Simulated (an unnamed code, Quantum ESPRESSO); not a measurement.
**MgO (P6_3/mmc): modes at Γ and the response to a field**

Which modes does MgO (P6_3/mmc) have at the zone centre?

Calculated with Quantum ESPRESSO 7.5; DFT PBEsol, scalar-relativistic, plane waves, PseudoDojo norm-conserving pseudopotentials.

## Step 1: Starting point

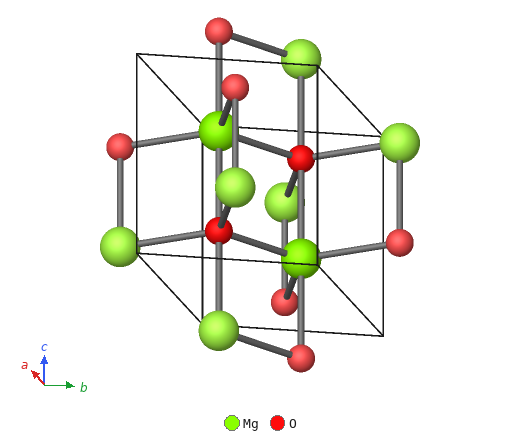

The cell as given, from a free direction (magnesium green, oxygen red). Some periodic images of atoms are drawn too.

## Step 2: A first look

A cheap run with smearing and empty bands tells whether the crystal has a gap, which decides between fixed occupations and smearing later on.

Contents of probe.in:

```
 &control
    calculation='scf',
    prefix='x',
    outdir='./tmp',
    pseudo_dir='./pseudo',
    tprnfor=.true.,
    tstress=.true.,
    verbosity='high',
 /
 &system
    ibrav=0,
    nat=4,
    ntyp=2,
    ecutwfc=76.0,
    occupations='smearing',
    smearing='gaussian',
    degauss=0.01,
 /
 &electrons
    conv_thr=1.0d-07,
    mixing_beta=0.7,
    electron_maxstep=100,
 /
ATOMIC_SPECIES
 Mg     24.3050  Mg.upf
 O      15.9990  O.upf
CELL_PARAMETERS angstrom
     3.486377860    0.000000000    0.000000000
    -1.743188930    3.019291800    0.000000000
     0.000000000    0.000000000    4.178041220
ATOMIC_POSITIONS crystal
 Mg     0.666666670   0.333333330   0.750000000
 Mg     0.333333330   0.666666670   0.250000000
 O      0.666666670   0.333333330   0.250000000
 O      0.333333330   0.666666670   0.750000000
K_POINTS automatic
 6 6 4 0 0 0
```

Launch:

```console
> OMP_NUM_THREADS=1 mpirun -n 4 pw.x -nk 4 -in probe.in > probe.out
```

Log:

```text
[banners, grids, parts of the stress and lines that vanish by symmetry left out]
Program PWSCF v.7.5
     Message from routine setup:
     using ibrav=0 with symmetry is DISCOURAGED, use correct ibrav instead
[...]
kinetic-energy cutoff     =      76.0000  Ry
     charge density cutoff     =     304.0000  Ry
     scf convergence threshold =      1.0E-07
[...]
Exchange-correlation= PBESOL
                           (   1   4  10   8   0   0   0)
[...]
24 Sym. Ops., with inversion, found (12 have fractional translation)
[...]
(     0          1          0      )
                  (     0          0          1      )
[...]
(  0.0000000  1.0000000  0.0000000 )
                  (  0.0000000  0.0000000  1.0000000 )
[...]
(     0         -1          0      )       (  0.0000000 )
[...]
(     0          0          1      )
[...]
( -0.8660254 -0.5000000  0.0000000 )
                  (  0.0000000  0.0000000  1.0000000 )
[...]
number of k points=    21  Gaussian smearing, width (Ry)=  0.0100
[...]
End of self-consistent calculation
[...]
the Fermi energy is     7.8879 ev
!    total energy              =    -303.62789044 Ry
[...]
convergence has been achieved in   8 iterations
[...]
atom    1 type  1   force =    -0.00000000   -0.00000000    0.00000000
     atom    2 type  1   force =     0.00000000    0.00000000   -0.00000000
     atom    3 type  2   force =     0.00000000    0.00000000   -0.00000000
     atom    4 type  2   force =     0.00000000   -0.00000000   -0.00000000
[...]
Total force =     0.000000     Total SCF correction =     0.000000
[...]
total   stress  (Ry/bohr**3)                   (kbar)     P=       -1.35
[...]
XML data file, charge density, pseudopotentials, collected wavefunctions

   JOB DONE.
```

The job ended after 5.6 s (4 MPI ranks of Arm Neoverse V2, shared host).

Read from the output:

```yaml
volume_per_atom: 10.99 Å³
pressure: -0.135 GPa
gap_on_the_k_mesh: 3.345 eV
```

A gap of 3.3 eV opens on this mesh, so the crystal is taken as an insulator; the start stands at -0.14 GPa.

## Step 3: Relaxing the cell and atoms

The harmonic expansion starts where the forces on the atoms vanish, and stress shifts the frequencies, so cell and atoms are relaxed with tight thresholds.

Contents of relax.in:

```
 &control
    calculation='vc-relax',
    prefix='x',
    outdir='./tmp',
    pseudo_dir='./pseudo',
    tprnfor=.true.,
    tstress=.true.,
    forc_conv_thr=2.0d-05,
    etot_conv_thr=1.0d-07,
    nstep=40,
 /
 &system
    ibrav=0,
    nat=4,
    ntyp=2,
    ecutwfc=76.0,
    occupations='fixed',
    nbnd=18,
 /
 &electrons
    conv_thr=1.0d-11,
    mixing_beta=0.7,
    electron_maxstep=100,
 /
 &ions
 /
 &cell
    press_conv_thr=0.1,
 /
ATOMIC_SPECIES
 Mg     24.3050  Mg.upf
 O      15.9990  O.upf
CELL_PARAMETERS angstrom
     3.486377860    0.000000000    0.000000000
    -1.743188930    3.019291800    0.000000000
     0.000000000    0.000000000    4.178041220
ATOMIC_POSITIONS crystal
 Mg     0.666666670   0.333333330   0.750000000
 Mg     0.333333330   0.666666670   0.250000000
 O      0.666666670   0.333333330   0.250000000
 O      0.333333330   0.666666670   0.750000000
K_POINTS automatic
 6 6 6 0 0 0
```

Launch:

```console
> OMP_NUM_THREADS=1 mpirun -n 4 pw.x -nk 4 -in relax.in > relax.out
```

Log:

```text
[banners, grids, parts of the stress and lines that vanish by symmetry left out]
[banner, memory and clock lines left out]
Program PWSCF v.7.5

[...]
kinetic-energy cutoff     =      76.0000  Ry
     charge density cutoff     =     304.0000  Ry
     scf convergence threshold =      1.0E-11
[...]
energy convergence thresh.=      1.0E-07
     force convergence thresh. =      2.0E-05
     press convergence thresh. =      1.0E-01
     Exchange-correlation= PBESOL
                           (   1   4  10   8   0   0   0)
[...]
24 Sym. Ops., with inversion, found (12 have fractional translation)
[...]
number of k points=    28
[...]
End of self-consistent calculation
[...]
highest occupied, lowest unoccupied level (ev):     6.0165    9.3612
!    total energy              =    -303.62789582 Ry
[...]
convergence has been achieved in  11 iterations
[...]
atom    1 type  1   force =    -0.00000000   -0.00000000   -0.00000000
     atom    2 type  1   force =    -0.00000000   -0.00000000    0.00000000
     atom    3 type  2   force =     0.00000000   -0.00000000    0.00000000
     atom    4 type  2   force =     0.00000000    0.00000000    0.00000000
     Total force =     0.000000     Total SCF correction =     0.000000
[...]
total   stress  (Ry/bohr**3)                   (kbar)     P=       -1.48
[...]
number of bfgs steps    =   0
[...]
CELL_PARAMETERS (angstrom)
[...]
ATOMIC_POSITIONS (crystal)
Mg               0.6666666700        0.3333333300        0.7500000000
Mg               0.3333333300        0.6666666700        0.2500000000
O                0.6666666700        0.3333333300        0.2500000000
O                0.3333333300        0.6666666700        0.7500000000
[...]
New effective cutoffs (rho, wfc):  304.16   76.07
[...]
End of self-consistent calculation
[...]
highest occupied, lowest unoccupied level (ev):     6.0260    9.3735
!    total energy              =    -303.62790226 Ry
[...]
convergence has been achieved in   5 iterations
[...]
atom    1 type  1   force =    -0.00000000   -0.00000000   -0.00000000
     atom    2 type  1   force =     0.00000000    0.00000000    0.00000000
     atom    3 type  2   force =     0.00000000    0.00000000   -0.00000000
     atom    4 type  2   force =    -0.00000000   -0.00000000    0.00000000
     Total force =     0.000000     Total SCF correction =     0.000000
[...]
total   stress  (Ry/bohr**3)                   (kbar)     P=       -0.39
[...]
number of bfgs steps    =   1
[...]
CELL_PARAMETERS (angstrom)
[...]
ATOMIC_POSITIONS (crystal)
[...]
New effective cutoffs (rho, wfc):  304.41   76.15
[...]
End of self-consistent calculation
[...]
highest occupied, lowest unoccupied level (ev):     6.0327    9.3810
!    total energy              =    -303.62790581 Ry
[...]
convergence has been achieved in   6 iterations
[...]
atom    1 type  1   force =     0.00000000    0.00000000    0.00000000
     atom    2 type  1   force =    -0.00000000   -0.00000000   -0.00000000
     atom    3 type  2   force =     0.00000000    0.00000000   -0.00000000
     atom    4 type  2   force =    -0.00000000   -0.00000000   -0.00000000
     Total force =     0.000000     Total SCF correction =     0.000000
[...]
total   stress  (Ry/bohr**3)                   (kbar)     P=        0.20
[...]
number of bfgs steps    =   2
[...]
CELL_PARAMETERS (angstrom)
[...]
ATOMIC_POSITIONS (crystal)
[...]
New effective cutoffs (rho, wfc):  304.48   76.17
[...]
End of self-consistent calculation
[...]
highest occupied, lowest unoccupied level (ev):     6.0335    9.3812
!    total energy              =    -303.62790627 Ry
[...]
convergence has been achieved in   6 iterations
[...]
atom    1 type  1   force =     0.00000000   -0.00000000    0.00000000
     atom    2 type  1   force =    -0.00000000   -0.00000000   -0.00000000
     atom    3 type  2   force =     0.00000000   -0.00000000    0.00000000
     atom    4 type  2   force =     0.00000000    0.00000000    0.00000000
     Total force =     0.000000     Total SCF correction =     0.000000
[...]
total   stress  (Ry/bohr**3)                   (kbar)     P=        0.16
[...]
number of bfgs steps    =   3
[...]
CELL_PARAMETERS (angstrom)
[...]
ATOMIC_POSITIONS (crystal)
[...]
New effective cutoffs (rho, wfc):  304.48   76.17
[...]
End of self-consistent calculation
[...]
highest occupied, lowest unoccupied level (ev):     6.0328    9.3800
!    total energy              =    -303.62790628 Ry
[...]
convergence has been achieved in   5 iterations
[...]
atom    1 type  1   force =    -0.00000000   -0.00000000   -0.00000000
     atom    2 type  1   force =    -0.00000000   -0.00000000   -0.00000000
     atom    3 type  2   force =     0.00000000   -0.00000000   -0.00000000
     atom    4 type  2   force =    -0.00000000    0.00000000    0.00000000
     Total force =     0.000000     Total SCF correction =     0.000000
[...]
total   stress  (Ry/bohr**3)                   (kbar)     P=        0.04
[...]
bfgs converged in   5 scf cycles and   4 bfgs steps
[...]
End of BFGS Geometry Optimization
     Final enthalpy           =    -303.6279062839 Ry
     File ./tmp/x.bfgs deleted, as requested
[...]
CELL_PARAMETERS (angstrom)
[...]
ATOMIC_POSITIONS (crystal)
[...]
O                0.6666666700        0.3333333300        0.2500000000
O                0.3333333300        0.6666666700        0.7500000000
[...]
Final scf calculation at the relaxed structure.
[...]
kinetic-energy cutoff     =      76.0000  Ry
     charge density cutoff     =     304.0000  Ry
     scf convergence threshold =      1.0E-13
[...]
press convergence thresh. =      1.0E-01
     Exchange-correlation= PBESOL
                           (   1   4  10   8   0   0   0)
[...]
24 Sym. Ops., with inversion, found (12 have fractional translation)
[...]
number of k points=    28
[...]
End of self-consistent calculation
[...]
highest occupied, lowest unoccupied level (ev):     6.0328    9.3800
!    total energy              =    -303.62787615 Ry
[...]
convergence has been achieved in  13 iterations
[...]
atom    1 type  1   force =     0.00000000    0.00000000   -0.00000000
     atom    2 type  1   force =    -0.00000000    0.00000000    0.00000000
     atom    3 type  2   force =    -0.00000000   -0.00000000    0.00000000
     atom    4 type  2   force =     0.00000000    0.00000000   -0.00000000
     Total force =     0.000000     Total SCF correction =     0.000000
[...]
total   stress  (Ry/bohr**3)                   (kbar)     P=       -0.18
[...]
XML data file, charge density, pseudopotentials, collected wavefunctions
```

The job ended after 32 s (4 MPI ranks; 2.1 min of CPU time).

Relaxation path:

```csv
step,energy less that of the first step (eV),largest force (eV/Å),pressure (GPa),volume (Å³)
1,0.0000,0.0000,-0.15,43.98
2,-0.0001,0.0000,-0.04,43.95
3,-0.0001,0.0000,0.02,43.93
4,-0.0001,0.0000,0.02,43.93
5,-0.0001,0.0000,0.00,43.93
6,0.0003,0.0000,-0.02,43.93
```

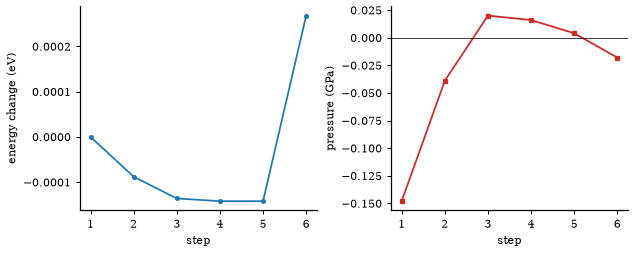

Energy and pressure along the relaxation.

```csv
"conventional cell, symmetrised",before,after,change
a (Å),3.486,3.482,-0.1 %
b (Å),3.486,3.482,-0.1 %
c (Å),4.178,4.184,+0.1 %
volume (Å³/atom),10.99,10.98,-0.1 %
```

The last row of the table of steps is pw.x's closing run on a basis chosen anew for the final cell, so its energy can jump.

This step gave:

| Item | Value |
| --- | --- |
| volume per atom | 10.98 Å³ |
| pressure | -0.01767 GPa |
| gap on the k-mesh | 3.347 eV |

## Step 4: Self-consistent run for the response

Perturbation theory inherits every error of the wavefunctions, so the threshold is set near the limit of the arithmetic. With a gap, occupations are fixed, which also allows the response to an electric field.

Contents of scf.in:

```
 &control
    calculation='scf',
    prefix='x',
    outdir='./tmp',
    pseudo_dir='./pseudo',
    tprnfor=.true.,
    tstress=.true.,
 /
 &system
    ibrav=0,
    nat=4,
    ntyp=2,
    ecutwfc=76.0,
    occupations='fixed',
    nbnd=18,
 /
 &electrons
    conv_thr=1.0d-12,
    mixing_beta=0.7,
    electron_maxstep=100,
 /
ATOMIC_SPECIES
 Mg     24.3050  Mg.upf
 O      15.9990  O.upf
CELL_PARAMETERS angstrom
     3.482108397    0.000000000    0.000000000
    -1.741054199    3.015594330    0.000000000
     0.000000000    0.000000000    4.183638810
ATOMIC_POSITIONS crystal
 Mg     0.666666667   0.333333333   0.750000000
 Mg     0.333333333   0.666666667   0.250000000
 O      0.666666667   0.333333333   0.250000000
 O      0.333333333   0.666666667   0.750000000
K_POINTS automatic
 6 6 6 0 0 0
```

Launch:

```console
> OMP_NUM_THREADS=1 mpirun -n 4 pw.x -nk 4 -in scf.in > scf.out
```

Log:

```text
[banners, grids, parts of the stress and lines that vanish by symmetry left out]
[banner, memory and clock lines left out]
Program PWSCF v.7.5

[...]
kinetic-energy cutoff     =      76.0000  Ry
     charge density cutoff     =     304.0000  Ry
     scf convergence threshold =      1.0E-12
[...]
Exchange-correlation= PBESOL
                           (   1   4  10   8   0   0   0)
[...]
24 Sym. Ops., with inversion, found (12 have fractional translation)
[...]
number of k points=    28
[...]
End of self-consistent calculation
[...]
highest occupied, lowest unoccupied level (ev):     6.0328    9.3800
!    total energy              =    -303.62787616 Ry
[...]
convergence has been achieved in  13 iterations
[...]
atom    1 type  1   force =     0.00000000    0.00000000   -0.00000000
     atom    2 type  1   force =     0.00000000    0.00000000    0.00000000
     atom    3 type  2   force =     0.00000000   -0.00000000   -0.00000000
     atom    4 type  2   force =    -0.00000000    0.00000000    0.00000000
     Total force =     0.000000     Total SCF correction =     0.000000
[...]
total   stress  (Ry/bohr**3)                   (kbar)     P=       -0.18
[...]
XML data file, charge density, pseudopotentials, collected wavefunctions
```

Wall time 9 s (4 MPI ranks); 36 s of CPU time.

The cell stands at -0.018 GPa, close enough for phonons.

(Part 1 of 3 ends here.)

[Host names and launcher messages were left out of these logs when they were recorded.]

[Logs are printed without paths, hosts, clocks, repeated set-up lines and the standing remarks that a program may print on its own settings, such as how far it seeks lower states.]

[Hosts, paths, dates, database ids (printed as entryN), source tags and the programs' standing remarks are cut or masked in the printed files.]
